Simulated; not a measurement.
# Ba2CeSnO6 (Fm-3m): G0W0 on DFT+U starts, part 2 of 2

How do the start's gap and the G0W0 gap of Ba2CeSnO6 (Fm-3m) follow the U on Ce f?

G0W0 on a series of starts, plane waves, PAW. Known limits of the many-body steps: not at the basis limit; f levels unsure; no spin polarisation; f levels unsure; no spin-orbit coupling; coarse k mesh.

So far. Step 2 (Start PBE): The gap on the mesh goes from 2.23 eV to 4.73 eV, a correction of +2.50 eV, though a band edge has moved to another state. The program marks an edge row as in doubt. Step 3 (Start PBE+U(Ce-f,1)): Against the run with 2×2×2 mesh, 677 empty bands, screening to 150 eV, PAW set soft_1 files on PBE, the gap moves by +0.016 eV, while the start moved by +0.14 eV.

In doubt: one-shot GW on d or f shells is unsure, so the values of those runs are not to be relied on.

## Step 4: Start PBE+U(Ce-f,2)

Level of this step: G0W0 on PBE+U, plane waves, PAW; PAW set soft_1.

File input.yaml:

```yaml
crystal:
  lattice:
    - [0.0, 4.32948904, 4.32948904]
    - [4.32948904, 0.0, 4.32948904]
    - [4.32948904, 4.32948904, 0.0]
  atoms:
    - { symbol: Ba, position: [0.25, 0.25, 0.25] }
    - { symbol: Ba, position: [0.75, 0.75, 0.75] }
    - { symbol: Ce, position: [0.0, 0.0, 0.0] }
    - { symbol: Sn, position: [0.5, 0.5, 0.5] }
    - { symbol: O, position: [0.74212518, 0.25787482, 0.25787482] }
    - { symbol: O, position: [0.25787482, 0.74212518, 0.74212518] }
    - { symbol: O, position: [0.25787482, 0.74212518, 0.25787482] }
    - { symbol: O, position: [0.74212518, 0.25787482, 0.74212518] }
    - { symbol: O, position: [0.25787482, 0.25787482, 0.74212518] }
    - { symbol: O, position: [0.74212518, 0.74212518, 0.25787482] }
kpoints:
  mp_grid: { grid: [2, 2, 2] }
hamiltonian:
  xc: pbe
  hubbard:
    projectors: ortho-atomic
    sites: [{ species: Ce, l: f, u_eff: 2.0 }]
  pseudopotentials: { kind: paw, paw: { folder: soft_1 } }
scf:
  occupations: { method: fixed }
gw:
  n_empty_bands: 677
  ecut_chi: 150.0
  qp_bands: [v3, c3]
  qp_kpoints: band_edges
  screening: { model: contour_deformation }
```

Started as:

```sh
> dft run input.yaml --threads 2 --pin off --max-ram 92160MiB --backend cuda --events-out ev --progress --plain --runs-dir out --devices 1 --max-vram 13GiB
```

Numbers of over 12 decimals in the logs are rounded to 6 here.

What it wrote:

```text
GPUs: using 1 of 1 available (devices: 1).
[...]
GPU FFT provider: cuFFT
GPU libraries: cuBLAS 13.8.2, cuFFT 12.4.0, cuSOLVER 12.3.4
Crystal: 10 atoms, lattice volume = 162.308 Å³
Basis set: ecut = 420 eV, 3143 PW (Γ)
Bands: 51, of which v1, the nominal top of the filled ones, is band 41 counted from 1 (40 counted from 0)
Symmetry: 48 space group operations
[...]
k-points: 3 of 8
[...]
2    40      8.3765   -25.3166     4.3372   -20.4126  0.7216     7.8027     7.8097  root
     2    41      8.9229   -25.4437     4.7079   -20.1427  0.7225     8.3226     8.3298  root
     2    42     11.4852   -22.6953   -12.3777   -36.6974  0.5713    13.3007    13.1097  root ?
     2    43     11.6084   -23.5376   -11.8610   -37.0791  0.5750    13.4898    13.2889  root ?
     2    44     11.6084   -23.5376   -11.8610   -37.0791  0.5750    13.4898    13.2889  root ?
[key lines of the parts left out:]
SCF converged after 11 iterations
Free energy (F): -27915.152381 eV
Fermi energy:    8.966098 eV
```

Wall time 11 s (1 × NVIDIA H100 80GB HBM3 (shared by 6 runs) with 2 threads of AMD EPYC 7R13 (Zen 3), shared host); peak memory 1.5 GiB; 13 s of CPU time.

This step gave:

```yaml
bands_summed: 718
rpa_eps_infinity_on_this_mesh_eigenvalues: 4.847, 4.847, 4.847
plane_waves_in_the_screening_matrix: 645
g0w0_gap_on_the_mesh: 4.728 eV
k_of_the_valence_top: 0, 0, 0
k_of_the_conduction_bottom: 0, -0.5, -0.5
starting_gap_on_the_mesh: 2.517 eV
least_direct_g0w0_gap_on_the_computed_points: 4.732 eV
```

Against the run with 2×2×2 mesh, 677 empty bands, screening to 150 eV, PAW set soft_1 files on PBE+U(Ce-f,1), the gap moves by −0.02 eV, while the start moved by +0.14 eV.

## Step 5: Start PBE+U(Ce-f,4)

input.yaml: that of step 4 with these lines changed.

```diff
@@ -22,3 +22,3 @@
     projectors: ortho-atomic
-    sites: [{ species: Ce, l: f, u_eff: 2.0 }]
+    sites: [{ species: Ce, l: f, u_eff: 4.0 }]
   pseudopotentials: { kind: paw, paw: { folder: soft_1 } }
```

What it wrote:

```text
GPUs: using 1 of 1 available (devices: 1).
[...]
GPU FFT provider: cuFFT
GPU libraries: cuBLAS 13.8.2, cuFFT 12.4.0, cuSOLVER 12.3.4
Crystal: 10 atoms, lattice volume = 162.308 Å³
Basis set: ecut = 420 eV, 3143 PW (Γ)
Bands: 51, of which v1, the nominal top of the filled ones, is band 41 counted from 1 (40 counted from 0)
Symmetry: 48 space group operations
[...]
k-points: 3 of 8
[...]
2    40      8.4062   -25.3085     4.3810   -20.3085  0.7257     7.7793     7.7872  root
     2    41      8.9547   -25.4572     4.7032   -20.1396  0.7260     8.3330     8.3403  root
     2    42     11.7662   -24.2151   -10.8494   -36.5073  0.5838    13.3400    13.2089  root ?
     2    43     11.7913   -22.9272   -11.9033   -36.0665  0.5691    13.1293    13.0272  root ?
     2    44     11.8036   -23.7837   -11.4134   -36.5660  0.5748    13.2954    13.1725  root ?
[key lines of the parts left out:]
SCF converged after 10 iterations
Free energy (F): -27914.309090 eV
Fermi energy:    8.998071 eV
```

Wall time 11 s (1 × NVIDIA H100 80GB HBM3 (shared by 6 runs) with 2 threads); peak memory 1.5 GiB.

This step gave:

```
bands summed                                 : 718
RPA ε∞ on this mesh (eigenvalues)            : 4.804, 4.804, 4.804
plane waves in the screening matrix          : 645
G0W0 gap on the mesh                         : 4.634 eV
k of the valence top                         : 0, 0, 0
k of the conduction bottom                   : 0, 0, -0.5
starting gap on the mesh                     : 2.588 eV
least direct G0W0 gap on the computed points : 4.638 eV
```

Against the run with 2×2×2 mesh, 677 empty bands, screening to 150 eV, PAW set soft_1 files on PBE+U(Ce-f,2), the gap moves by −0.09 eV, while the start moved by +0.07 eV.

## Step 6: The series

All with 2×2×2 mesh, 677 empty bands, screening to 150 eV, PAW set soft_1 files. Times are wall times on 1 × NVIDIA H100 80GB HBM3 (shared by 6 runs) with 2 threads of AMD EPYC 7R13 (Zen 3), shared host, good to a factor of about two.

```csv
U on Ce f (eV),starting gap (eV),G0W0 gap (eV),shift (eV),mean RPA ε∞,time
0,2.23,4.73,+2.50,4.90,12 s
1,2.38,4.75,+2.37,4.87,17 s
2,2.52,4.73,+2.21,4.85,11 s
4,2.59,4.63,+2.05,4.80,11 s
```

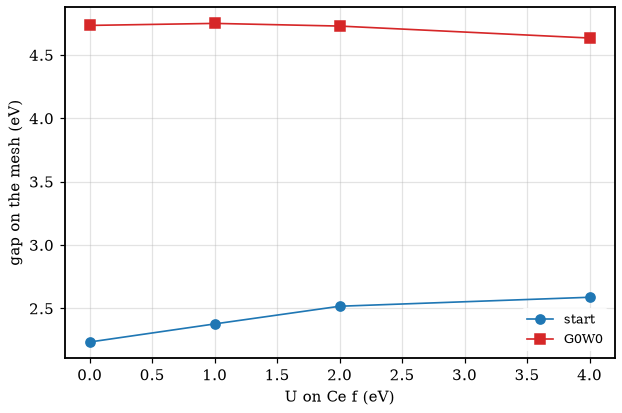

Starting and G0W0 gaps against the U on Ce f.

## Step 7: Results

| Property | Result |
| --- | --- |
| PBE | start 2.23 eV, G0W0 4.73 eV |
| PBE+U(Ce-f,1) | start 2.38 eV, G0W0 4.75 eV |
| PBE+U(Ce-f,2) | start 2.52 eV, G0W0 4.73 eV |
| PBE+U(Ce-f,4) | start 2.59 eV, G0W0 4.63 eV |
| known limits | not at the basis limit; f levels unsure; no spin polarisation; f levels unsure; no spin-orbit coupling; coarse k mesh |

From 0 to 4 eV the starting gap changes by +0.35 eV and the G0W0 gap by −0.10 eV, while the mean ε∞ goes from 4.90 to 4.80. The correction stays positive over the whole series, so no start here reproduces itself. Bands and cutoff are finite, so the gap is not at the basis limit. The miss can reach some tenths of an eV and take either sign; the mesh is an error of its own. The 2×2×2 mesh is coarse for this cell (its supercell is 12 Å along the shortest edge). The RPA ε∞ on it, from the PBE start, is 4.90; such meshes misread the long-range screening, most where the gap is narrow. Empty 4f levels lie among the conduction bands. Their place in the start is unsure; it enters the screening, and the edge itself where they lie low. The runs have no spin polarisation. For a closed low-spin shell that is the natural state; where a d or f shell is open it is a constraint, and the gap is then not the crystal's own. The compound holds f electrons or empty f levels, where one-shot G0W0 is unsure. The many-body steps are scalar-relativistic: spin-orbit coupling is not in them. The program marks a band-edge row as in doubt, so the gap is less sure than its digits.

[Paths, hosts, dates, memory and timing lines, banners, echoed tables and standing remarks are left out of the program output.]

[Logs are printed without paths, hosts, clocks, repeated set-up lines and the standing remarks that a program may print on its own settings, such as how far it seeks lower states.]

[Runs of the session that timed out or met a known fault of the program may be left out.]

[Cells called generated may have been cut or substituted from an entry of the Crystallography Open Database or the Materials Project.]

[Hosts, paths, dates, database ids (printed as entryN), source tags and the programs' standing remarks are cut or masked in the printed files.]
